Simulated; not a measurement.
**CuNCl (doublet): from a generated start to a stationary point**

Aim: relax a generated start of CuNCl (doublet) and see which bonds hold.

Program: an electronic-structure code, Gaussian basis. Level of theory: UKS PBE0/def2-TZVP. These are calculated values, not measurements.

## Step 1: Starting geometry

3 atoms, charge 0, spin multiplicity 2.

Atoms are counted from 1 here; the program's logs count them from 0.

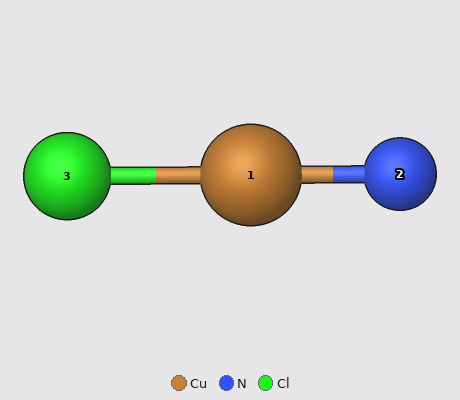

Start geometry, drawn with copper orange, nitrogen blue, chlorine green; atoms are numbered from 1 in the order of the file.

The start was built by rule and, where that kept it together, relaxed with GFN2-xTB. Sticks and bond lists go by distance. 

## Step 2: The run

Input file in.yaml:

```yaml
crystal:
  periodic: [false, false, false]
  atoms:
    - {symbol: Cu, position_ang: [0.000000, 0.000000, -0.125583]}
    - {symbol: N, position_ang: [0.000000, 0.000000, -1.758398]}
    - {symbol: Cl, position_ang: [0.000000, 0.000000, 1.883981]}
basis:
  gaussian: {orbitals: def2-TZVP}
magnetization: {spin_polarized: true, initial_magnetization: 1}
hamiltonian: {xc: pbe0}
relax: {f_tol: 0.004, max_steps: 80}
```

Started as:

```bash
dft run in.yaml --threads 1 --pin off --events-out ev --progress --plain --max-ram 2176MiB
```

The program printed (excerpt; [...] marks lines left out):

```text
Functional definition: PBE0
  name "PBE0"
  cite "Adamo & Barone, J. Chem. Phys. 110, 6158 (1999) doi:10.1063/1.478522"
  cite "Perdew, Burke & Ernzerhof, Phys. Rev. Lett. 77, 3865 (1996) doi:10.1103/PhysRevLett.77.3865"
  parent pbe
[...]
965 factors; their error is unknown
[...]
mean field -58638.67201043 eV, -2154.9314496640 hartree, gradient 1.7e-5 eV, S^2 1.603655; 14 other end points of the search recorded, 0 dependent functions left out
[...]
reference -58638.67203830 eV, -2154.9314506882 hartree; 27, 26 occupied and 86, 87 virtual orbitals, 965 factors
WARN: the results are in doubt because the forces break the atoms' symmetry
relax step   1: F+E_penalty+E_count = -58638.67201043 eV  Δ(F+E_penalty+E_count) = +0.000e0 eV  max|allowed force component| = 2.654e0 eV/Å  Δτ_max = 0.0000 Å  (599 SCF iters, accepted)
[...]
relax step   7: F+E_penalty+E_count = -58638.92840942 eV  Δ(F+E_penalty+E_count) = -2.476e-5 eV  max|allowed force component| = 1.569e-2 eV/Å  Δτ_max = 0.0086 Å  (76 SCF iters, accepted)
[...]
relax step   8: F+E_penalty+E_count = -58638.92844062 eV  Δ(F+E_penalty+E_count) = -3.120e-5 eV  max|allowed force component| = 1.360e-3 eV/Å  Δτ_max = 0.0051 Å  (81 SCF iters, accepted)
965 factors; their error is unknown
[...]
mean field -58638.92844062 eV, -2154.9408732995 hartree, gradient 2.4e-6 eV, S^2 1.641996; 16 other end points of the search recorded, 0 dependent functions left out
[...]
reference -58638.92846862 eV, -2154.9408743284 hartree; 27, 26 occupied and 86, 87 virtual orbitals, 965 factors
Total energy: -58638.92846862 eV, -2154.9408743284 hartree
Atom 0 at     0.000000    -0.292350    -0.106920 Å, force     0.000000     0.000555    -0.001360 eV/Å
Atom 1 at    -0.000000     0.162185    -1.821448 Å, force    -0.000000    -0.000465     0.001244 eV/Å
Atom 2 at    -0.000000     0.130165     1.928368 Å, force    -0.000000    -0.000090     0.000116 eV/Å
Dipole moment:     0.000000    -0.269565    -0.315473 e Å
```

Wall time 4.6 min (1 thread of Arm Neoverse V1, shared host); peak memory 0.44 GiB.

The steps of the relaxation:

```
step  energy from step 1 (eV)  largest force component (eV/Å)
   1                   0.0000                          2.6538
   2                  -0.1251                          1.7193
   3                  -0.2196                          0.6313
   4                  -0.2345                          0.6711
   5                  -0.2551                          0.1638
   6                  -0.2564                          0.0506
   7                  -0.2564                          0.0157
   8                  -0.2564                          0.0014
```

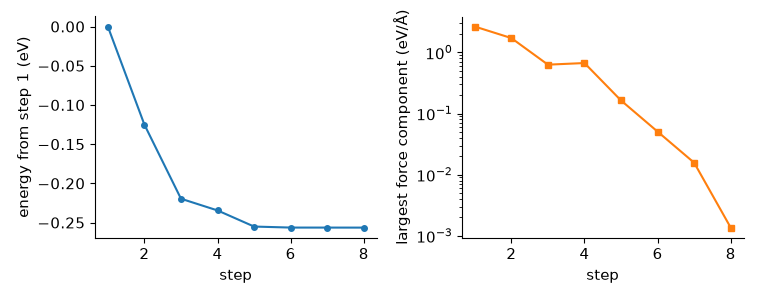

Energy and force, step by step.

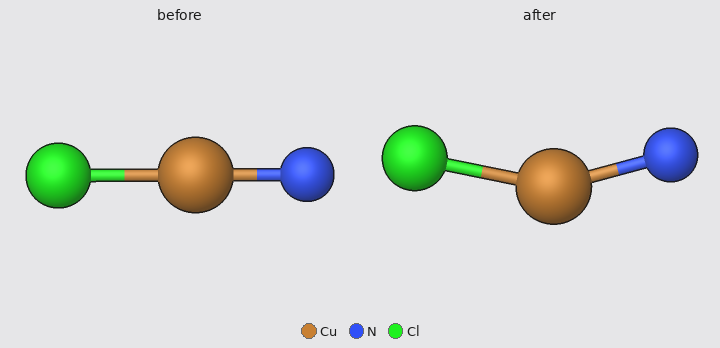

The geometry before (left) and after (right).

Distances of close pairs at the start and the end, largest changes first:

```
   bond  before (Å)  after (Å)  change (Å)
 Cu1–N2       1.633      1.774      +0.141
Cu1–Cl3       2.010      2.079      +0.069
```

Mulliken charges at the end point, from the report:

```
atom  value (e)
 Cu1       0.48
  N2      -0.15
 Cl3      -0.33
```

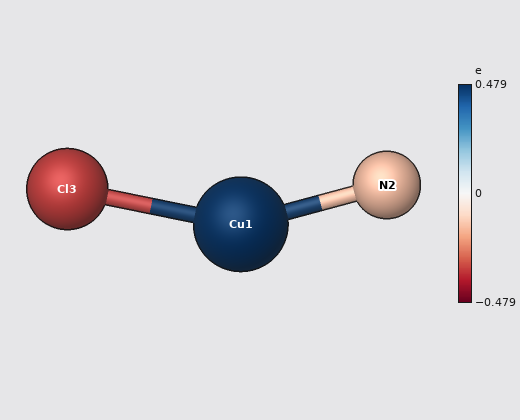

Mulliken charges at the end point, from the report, as colours on the atoms.

At the end: Bond lengths: Cu1–N2 1.774 Å, Cu1–Cl3 2.079 Å. Angles: N2–Cu1–Cl3 153.4°.

## Step 3: Summary of results

```
                  quantity           value
                     steps               8
             energy gained        0.256 eV
shift from the start (rms)         0.212 Å
              total energy  -58638.9285 eV
             dipole moment          1.99 D
                      ⟨S²⟩           1.642
```

What this shows: The bonds of the start are those of the end. Cu1–N2 went from 1.633 to 1.774 Å. The determinant is spin-contaminated (excess 0.89). No vibrations were run, so this is a stationary point, not a proven minimum, and this spin need not be the ground state's.
